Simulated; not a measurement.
**Geometry relaxation of SiNH₇SO (part 1 of 2)**

System: SiNH₇SO.
Method: RKS PBE0-D4/def2-TZVP.

The geometry is a transition state displaced along its imaginary mode. The reaction was set up to form Si1–O7 and S2–H6 and to break Si1–S2 and H6–O7 (atoms counted from 1 in the order of the input); sticks are drawn by distance alone. Figures and captions count atoms from 1; the log counts them from 0 in places.

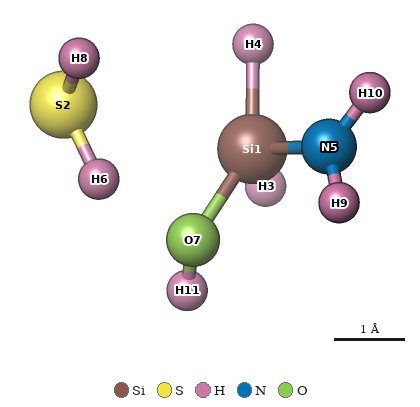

The starting structure (ball-and-stick view, seen at a tilt; atoms are numbered from 1 in the order of the input). Bond lengths as drawn: H–N 1.00 Å, H–O 0.96 Å, H–S 1.28 to 1.35 Å, H–Si 1.49 to 1.54 Å, N–Si 1.69 Å and O–Si 1.69 Å.

Key numbers:

| quantity | value |
| --- | --- |
| outcome | converged |
| total energy | −22357.4439 eV |
| mean-field energy | −22357.2679 eV |
| dispersion energy | −0.1760 eV |
| SCF solution under orbital rotations | stable |
| largest force (length of the vector) at the end | 0.002 eV/Å |
| dipole moment | 2.63 D |
| hardware | 4 threads of AMD EPYC, 54 GiB of memory available, shared host |
| wall time | 2 min (CPU time 6.2 min) |
| peak memory | 0.44 GiB |

Input file:
```yaml
crystal:
  periodic: [false, false, false]
  atoms:
    - {symbol: Si, position_ang: [-0.599423, 0.150797, -0.265338]}
    - {symbol: S, position_ang: [0.062281, -1.377213, 1.997748]}
    - {symbol: H, position_ang: [-1.726805, -0.610315, -0.871697]}
    - {symbol: H, position_ang: [-1.318854, 0.905278, 0.864630]}
    - {symbol: N, position_ang: [0.209129, 1.493619, -0.891779]}
    - {symbol: H, position_ang: [0.677017, -1.429778, 0.872557]}
    - {symbol: O, position_ang: [0.637240, -0.931296, -0.676036]}
    - {symbol: H, position_ang: [0.816979, -0.346025, 2.422266]}
    - {symbol: H, position_ang: [0.935705, 1.377103, -1.572779]}
    - {symbol: H, position_ang: [-0.026881, 2.441720, -0.670146]}
    - {symbol: H, position_ang: [0.333512, -1.673788, -1.209526]}
basis:
  gaussian: {orbitals: def2-TZVP}
hamiltonian: {xc: pbe0, dispersion: d4}
relax: {f_tol: 0.005, max_steps: 200}
```

Launched with:
```bash
dft run in.yaml --threads 4 --pin off --events-out ev --progress --plain --max-ram 9574MiB
```

The program's output:
```
Functional definition: PBE0
  name "PBE0"
  cite "Adamo & Barone, J. Chem. Phys. 110, 6158 (1999) doi:10.1063/1.478522"
  cite "Perdew, Burke & Ernzerhof, Phys. Rev. Lett. 77, 3865 (1996) doi:10.1103/PhysRevLett.77.3865"
  parent pbe
  parameter a = 0.25
  parameter kappa = 0.804
  parameter beta = 0.06672455060314922
  exchange = (1 - a)*pbe_x(kappa = kappa, mu = beta*pi^2/3) + a*exact_x
  correlation = pbe_c(beta = beta)
1153 factors; their error is unknown
mean field evaluation 1: about -22346.0840 eV, gradient 7.5e1 eV
mean field evaluation 2: about -22329.6351 eV, gradient 1.1e2 eV
mean field evaluation 4: about -22355.7936 eV, gradient 5.2e0 eV
mean field evaluation 8: about -22355.9069 eV, gradient 2.9e-1 eV
mean field evaluation 16: about -22355.9070 eV, gradient 4.8e-5 eV
mean field -22355.90696936 eV, -821.5644277460 hartree, gradient 4.8e-5 eV, S^2 0.000000; 0 other end points of the search recorded, 0 dependent functions left out
the calculation of the forces begins
reference -22355.90699968 eV, -821.5644288603 hartree; 26, 26 occupied and 152, 152 virtual orbitals, 1153 factors
relax step   1: F+E_penalty+E_count = -22356.10005553 eV  Δ(F+E_penalty+E_count) = +0.000e0 eV  max|allowed force component| = 2.994e0 eV/Å  Δτ_max = 0.0000 Å  (27 SCF iters, accepted)
these checks for a lower state are left out or cut short: starts, cluster_reference, orbital_swaps, neighbouring_geometries, increment
1153 factors; their error is unknown
mean field -22356.35179426 eV, -821.5807747596 hartree, gradient 2.2e-5 eV, S^2 0.000000; 0 other end points of the search recorded, 0 dependent functions left out
[... from here on the field's lines of each further geometry are left out, up to the last ...]
relax step   2: F+E_penalty+E_count = -22356.53866752 eV  Δ(F+E_penalty+E_count) = -4.386e-1 eV  max|allowed force component| = 1.063e0 eV/Å  Δτ_max = 0.1991 Å  (30 SCF iters, accepted)
relax step   3: F+E_penalty+E_count = -22356.89240203 eV  Δ(F+E_penalty+E_count) = -3.537e-1 eV  max|allowed force component| = 5.816e-1 eV/Å  Δτ_max = 0.1995 Å  (29 SCF iters, accepted)
relax step   4: F+E_penalty+E_count = -22357.13070746 eV  Δ(F+E_penalty+E_count) = -2.383e-1 eV  max|allowed force component| = 6.735e-1 eV/Å  Δτ_max = 0.2000 Å  (30 SCF iters, accepted)
relax step   5: F+E_penalty+E_count = -22357.23659997 eV  Δ(F+E_penalty+E_count) = -1.059e-1 eV  max|allowed force component| = 7.198e-1 eV/Å  Δτ_max = 0.2000 Å  (29 SCF iters, accepted)
relax step   6: F+E_penalty+E_count = -22357.29358199 eV  Δ(F+E_penalty+E_count) = -5.698e-2 eV  max|allowed force component| = 5.365e-1 eV/Å  Δτ_max = 0.1934 Å  (30 SCF iters, accepted)
relax step   7: F+E_penalty+E_count = -22357.30751728 eV  Δ(F+E_penalty+E_count) = -1.394e-2 eV  max|allowed force component| = 5.618e-1 eV/Å  Δτ_max = 0.2000 Å  (36 SCF iters, accepted)
relax step   8: F+E_penalty+E_count = -22357.33438499 eV  Δ(F+E_penalty+E_count) = -2.687e-2 eV  max|allowed force component| = 1.936e-1 eV/Å  Δτ_max = 0.0945 Å  (30 SCF iters, accepted)
relax step   9: F+E_penalty+E_count = -22357.34018585 eV  Δ(F+E_penalty+E_count) = -5.801e-3 eV  max|allowed force component| = 2.258e-1 eV/Å  Δτ_max = 0.0487 Å  (31 SCF iters, accepted)
relax step  10: F+E_penalty+E_count = -22357.34619472 eV  Δ(F+E_penalty+E_count) = -6.009e-3 eV  max|allowed force component| = 1.759e-1 eV/Å  Δτ_max = 0.0929 Å  (30 SCF iters, accepted)
relax step  11: F+E_penalty+E_count = -22357.35032929 eV  Δ(F+E_penalty+E_count) = -4.135e-3 eV  max|allowed force component| = 3.479e-1 eV/Å  Δτ_max = 0.1481 Å  (30 SCF iters, accepted)
relax step  12: F+E_penalty+E_count = -22357.35459026 eV  Δ(F+E_penalty+E_count) = -4.261e-3 eV  max|allowed force component| = 1.864e-1 eV/Å  Δτ_max = 0.0342 Å  (31 SCF iters, accepted)
relax step  13: F+E_penalty+E_count = -22357.35738213 eV  Δ(F+E_penalty+E_count) = -2.792e-3 eV  max|allowed force component| = 8.069e-2 eV/Å  Δτ_max = 0.0373 Å  (31 SCF iters, accepted)
relax step  14: F+E_penalty+E_count = -22357.35866717 eV  Δ(F+E_penalty+E_count) = -1.285e-3 eV  max|allowed force component| = 3.871e-1 eV/Å  Δτ_max = 0.1957 Å  (28 SCF iters, accepted)
relax step  15: F+E_penalty+E_count = -22357.36507533 eV  Δ(F+E_penalty+E_count) = -6.408e-3 eV  max|allowed force component| = 1.338e-1 eV/Å  Δτ_max = 0.0238 Å  (31 SCF iters, accepted)
relax step  16: F+E_penalty+E_count = -22357.37087481 eV  Δ(F+E_penalty+E_count) = -5.799e-3 eV  max|allowed force component| = 7.234e-2 eV/Å  Δτ_max = 0.2000 Å  (29 SCF iters, accepted)
relax step  17: F+E_penalty+E_count = -22357.37143755 eV  Δ(F+E_penalty+E_count) = -5.627e-4 eV  max|allowed force component| = 1.234e-1 eV/Å  Δτ_max = 0.0343 Å  (30 SCF iters, accepted)
relax step  18: F+E_penalty+E_count = -22357.27826569 eV  Δ(F+E_penalty+E_count) = +9.317e-2 eV  max|allowed force component| = 1.787e0 eV/Å  Δτ_max = 0.1952 Å  (36 SCF iters, rejected (line search))
relax step  19: F+E_penalty+E_count = -22357.37544954 eV  Δ(F+E_penalty+E_count) = -4.012e-3 eV  max|allowed force component| = 6.957e-2 eV/Å  Δτ_max = 0.0976 Å  (30 SCF iters, accepted)
relax step  20: F+E_penalty+E_count = -22357.37458649 eV  Δ(F+E_penalty+E_count) = +8.631e-4 eV  max|allowed force component| = 3.345e-1 eV/Å  Δτ_max = 0.0975 Å  (30 SCF iters, rejected (line search))
relax step  21: F+E_penalty+E_count = -22357.37737394 eV  Δ(F+E_penalty+E_count) = -1.924e-3 eV  max|allowed force component| = 8.134e-2 eV/Å  Δτ_max = 0.0474 Å  (30 SCF iters, accepted)
relax step  22: F+E_penalty+E_count = -22357.37939978 eV  Δ(F+E_penalty+E_count) = -2.026e-3 eV  max|allowed force component| = 7.754e-2 eV/Å  Δτ_max = 0.0488 Å  (30 SCF iters, accepted)
relax step  23: F+E_penalty+E_count = -22357.38110344 eV  Δ(F+E_penalty+E_count) = -1.704e-3 eV  max|allowed force component| = 2.098e-1 eV/Å  Δτ_max = 0.0731 Å  (29 SCF iters, accepted)
relax step  24: F+E_penalty+E_count = -22357.38642355 eV  Δ(F+E_penalty+E_count) = -5.320e-3 eV  max|allowed force component| = 6.911e-2 eV/Å  Δτ_max = 0.1125 Å  (30 SCF iters, accepted)
relax step  25: F+E_penalty+E_count = -22357.38691958 eV  Δ(F+E_penalty+E_count) = -4.960e-4 eV  max|allowed force component| = 8.228e-2 eV/Å  Δτ_max = 0.0100 Å  (32 SCF iters, accepted)
relax step  26: F+E_penalty+E_count = -22357.33042358 eV  Δ(F+E_penalty+E_count) = +5.650e-2 eV  max|allowed force component| = 1.462e0 eV/Å  Δτ_max = 0.1944 Å  (35 SCF iters, rejected (line search))
relax step  27: F+E_penalty+E_count = -22357.38965918 eV  Δ(F+E_penalty+E_count) = -2.740e-3 eV  max|allowed force component| = 1.996e-1 eV/Å  Δτ_max = 0.0944 Å  (30 SCF iters, accepted)
relax step  28: F+E_penalty+E_count = -22357.39396383 eV  Δ(F+E_penalty+E_count) = -4.305e-3 eV  max|allowed force component| = 1.861e-1 eV/Å  Δτ_max = 0.1000 Å  (30 SCF iters, accepted)
relax step  29: F+E_penalty+E_count = -22357.39671518 eV  Δ(F+E_penalty+E_count) = -2.751e-3 eV  max|allowed force component| = 3.767e-1 eV/Å  Δτ_max = 0.0705 Å  (29 SCF iters, accepted)
relax step  30: F+E_penalty+E_count = -22357.40073773 eV  Δ(F+E_penalty+E_count) = -4.023e-3 eV  max|allowed force component| = 2.694e-1 eV/Å  Δτ_max = 0.0598 Å  (30 SCF iters, accepted)
relax step  31: F+E_penalty+E_count = -22357.40686657 eV  Δ(F+E_penalty+E_count) = -6.129e-3 eV  max|allowed force component| = 3.178e-1 eV/Å  Δτ_max = 0.1817 Å  (28 SCF iters, accepted)
relax step  32: F+E_penalty+E_count = -22357.41110414 eV  Δ(F+E_penalty+E_count) = -4.238e-3 eV  max|allowed force component| = 3.939e-1 eV/Å  Δτ_max = 0.1458 Å  (30 SCF iters, accepted)
relax step  33: F+E_penalty+E_count = -22357.41962229 eV  Δ(F+E_penalty+E_count) = -8.518e-3 eV  max|allowed force component| = 2.395e-1 eV/Å  Δτ_max = 0.1002 Å  (30 SCF iters, accepted)
relax step  34: F+E_penalty+E_count = -22357.43139943 eV  Δ(F+E_penalty+E_count) = -1.178e-2 eV  max|allowed force component| = 1.492e-1 eV/Å  Δτ_max = 0.1941 Å  (30 SCF iters, accepted)
relax step  35: F+E_penalty+E_count = -22357.43626860 eV  Δ(F+E_penalty+E_count) = -4.869e-3 eV  max|allowed force component| = 2.431e-1 eV/Å  Δτ_max = 0.1904 Å  (30 SCF iters, accepted)
relax step  36: F+E_penalty+E_count = -22357.43930432 eV  Δ(F+E_penalty+E_count) = -3.036e-3 eV  max|allowed force component| = 1.451e-1 eV/Å  Δτ_max = 0.0424 Å  (31 SCF iters, accepted)
relax step  37: F+E_penalty+E_count = -22357.44084879 eV  Δ(F+E_penalty+E_count) = -1.544e-3 eV  max|allowed force component| = 7.285e-2 eV/Å  Δτ_max = 0.0632 Å  (30 SCF iters, accepted)
relax step  38: F+E_penalty+E_count = -22357.44162438 eV  Δ(F+E_penalty+E_count) = -7.756e-4 eV  max|allowed force component| = 2.909e-2 eV/Å  Δτ_max = 0.0422 Å  (31 SCF iters, accepted)
relax step  39: F+E_penalty+E_count = -22357.44151877 eV  Δ(F+E_penalty+E_count) = +1.056e-4 eV  max|allowed force component| = 1.168e-1 eV/Å  Δτ_max = 0.0186 Å  (31 SCF iters, rejected (line search))
relax step  40: F+E_penalty+E_count = -22357.44195670 eV  Δ(F+E_penalty+E_count) = -3.323e-4 eV  max|allowed force component| = 2.105e-2 eV/Å  Δτ_max = 0.0091 Å  (31 SCF iters, accepted)
relax step  41: F+E_penalty+E_count = -22357.44220438 eV  Δ(F+E_penalty+E_count) = -2.477e-4 eV  max|allowed force component| = 1.661e-2 eV/Å  Δτ_max = 0.0197 Å  (31 SCF iters, accepted)
relax step  42: F+E_penalty+E_count = -22357.44226452 eV  Δ(F+E_penalty+E_count) = -6.014e-5 eV  max|allowed force component| = 1.505e-2 eV/Å  Δτ_max = 0.0163 Å  (31 SCF iters, accepted)
relax step  43: F+E_penalty+E_count = -22357.44230948 eV  Δ(F+E_penalty+E_count) = -4.496e-5 eV  max|allowed force component| = 1.798e-2 eV/Å  Δτ_max = 0.0091 Å  (32 SCF iters, accepted)
relax step  44: F+E_penalty+E_count = -22357.44235781 eV  Δ(F+E_penalty+E_count) = -4.833e-5 eV  max|allowed force component| = 1.685e-2 eV/Å  Δτ_max = 0.0126 Å  (31 SCF iters, accepted)
relax step  45: F+E_penalty+E_count = -22357.44240181 eV  Δ(F+E_penalty+E_count) = -4.400e-5 eV  max|allowed force component| = 2.203e-2 eV/Å  Δτ_max = 0.0115 Å  (31 SCF iters, accepted)
relax step  46: F+E_penalty+E_count = -22357.44242749 eV  Δ(F+E_penalty+E_count) = -2.569e-5 eV  max|allowed force component| = 4.381e-2 eV/Å  Δτ_max = 0.0180 Å  (31 SCF iters, accepted)
relax step  47: F+E_penalty+E_count = -22357.44244355 eV  Δ(F+E_penalty+E_count) = -1.605e-5 eV  max|allowed force component| = 4.778e-2 eV/Å  Δτ_max = 0.0093 Å  (32 SCF iters, accepted)
relax step  48: F+E_penalty+E_count = -22357.44248366 eV  Δ(F+E_penalty+E_count) = -4.011e-5 eV  max|allowed force component| = 3.684e-2 eV/Å  Δτ_max = 0.0043 Å  (24 SCF iters, accepted)
relax step  49: F+E_penalty+E_count = -22357.44253992 eV  Δ(F+E_penalty+E_count) = -5.626e-5 eV  max|allowed force component| = 2.149e-2 eV/Å  Δτ_max = 0.0081 Å  (31 SCF iters, accepted)
relax step  50: F+E_penalty+E_count = -22357.44267048 eV  Δ(F+E_penalty+E_count) = -1.306e-4 eV  max|allowed force component| = 5.049e-2 eV/Å  Δτ_max = 0.0307 Å  (30 SCF iters, accepted)
relax step  51: F+E_penalty+E_count = -22357.44177581 eV  Δ(F+E_penalty+E_count) = +8.947e-4 eV  max|allowed force component| = 2.784e-1 eV/Å  Δτ_max = 0.0581 Å  (30 SCF iters, rejected (line search))
relax step  52: F+E_penalty+E_count = -22357.44295334 eV  Δ(F+E_penalty+E_count) = -2.829e-4 eV  max|allowed force component| = 3.126e-2 eV/Å  Δτ_max = 0.0291 Å  (30 SCF iters, accepted)
relax step  53: F+E_penalty+E_count = -22357.43844522 eV  Δ(F+E_penalty+E_count) = +4.508e-3 eV  max|allowed force component| = 4.939e-1 eV/Å  Δτ_max = 0.0976 Å  (29 SCF iters, rejected (line search))
relax step  54: F+E_penalty+E_count = -22357.44318568 eV  Δ(F+E_penalty+E_count) = -2.323e-4 eV  max|allowed force component| = 6.249e-2 eV/Å  Δτ_max = 0.0488 Å  (30 SCF iters, accepted)
relax step  55: F+E_penalty+E_count = -22357.44327942 eV  Δ(F+E_penalty+E_count) = -9.374e-5 eV  max|allowed force component| = 1.395e-1 eV/Å  Δτ_max = 0.0304 Å  (30 SCF iters, accepted)
relax step  56: F+E_penalty+E_count = -22357.44349813 eV  Δ(F+E_penalty+E_count) = -2.187e-4 eV  max|allowed force component| = 9.258e-2 eV/Å  Δτ_max = 0.0170 Å  (32 SCF iters, accepted)
relax step  57: F+E_penalty+E_count = -22357.44369573 eV  Δ(F+E_penalty+E_count) = -1.976e-4 eV  max|allowed force component| = 2.743e-2 eV/Å  Δτ_max = 0.0231 Å  (32 SCF iters, accepted)
relax step  58: F+E_penalty+E_count = -22357.44379823 eV  Δ(F+E_penalty+E_count) = -1.025e-4 eV  max|allowed force component| = 8.873e-3 eV/Å  Δτ_max = 0.0081 Å  (32 SCF iters, accepted)
relax step  59: F+E_penalty+E_count = -22357.44383818 eV  Δ(F+E_penalty+E_count) = -3.995e-5 eV  max|allowed force component| = 1.203e-2 eV/Å  Δτ_max = 0.0109 Å  (31 SCF iters, accepted)
relax step  60: F+E_penalty+E_count = -22357.44385478 eV  Δ(F+E_penalty+E_count) = -1.660e-5 eV  max|allowed force component| = 6.349e-3 eV/Å  Δτ_max = 0.0044 Å  (33 SCF iters, accepted)
the calculation of the forces begins
reference -22357.26789421 eV, -821.6144408116 hartree; 26, 26 occupied and 152, 152 virtual orbitals, 1153 factors
relax step  61: F+E_penalty+E_count = -22357.44386000 eV  Δ(F+E_penalty+E_count) = -5.215e-6 eV  max|allowed force component| = 1.586e-3 eV/Å  Δτ_max = 0.0023 Å  (23 SCF iters, accepted)
1153 factors; their error is unknown
mean field evaluation 448: about -22357.2678 eV, gradient 2.7e-1 eV
```
